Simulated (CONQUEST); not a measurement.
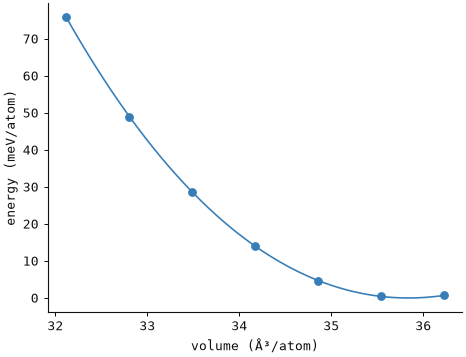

The picture above shows the energy against volume for LaSb, space group Fm-3m (No. 225).

Starting cell:
```yaml
crystal:
  lattice:
    - [4.58912, 0.00000, 0.00000]
    - [0.00000, 4.58912, 0.00000]
    - [0.00000, 0.00000, 6.49000]
  atoms:
    - { symbol: La, position: [0.00000, 0.00000, 0.00000] }
    - { symbol: La, position: [0.50000, 0.50000, 0.50000] }
    - { symbol: Sb, position: [0.00000, 0.00000, 0.50000] }
    - { symbol: Sb, position: [0.50000, 0.50000, 0.00000] }
```

Method: DFT in numerical atomic orbitals with pseudopotentials, no spin polarisation; energies at scaled volumes of the given cell, shape and fractions fixed, counted from the fit's minimum, third-order Birch-Murnaghan fit (CONQUEST 1.3). Level: PBE.

k mesh 6×6×4; occupations Fermi–Dirac; smearing width 0.05 eV; potentials PseudoDojo NC PBE; program settings basis SZP, grid points 48,48,64.

From this curve and the settings, what does the calculation give for the pressure at the same points?

The pressure falls from 7.04 GPa at volume 32.12 Å³/atom to −0.34 GPa at 36.22 Å³/atom, and changes sign near 35.89 Å³/atom.

| volume (Å³/atom) | pressure (GPa) |
| --- | --- |
| 32.12 | 7.04 |
| 32.80 | 5.57 |
| 33.49 | 3.98 |
| 34.17 | 2.83 |
| 34.85 | 1.55 |
| 35.54 | 0.37 |
| 36.22 | −0.34 |

Caveats: small atomic basis.

Timing: the PBE equation of state behind this took 5.1 min (wall time) on one thread of Intel Xeon Platinum 8488C (Sapphire Rapids). The host was shared, so the time is rough.
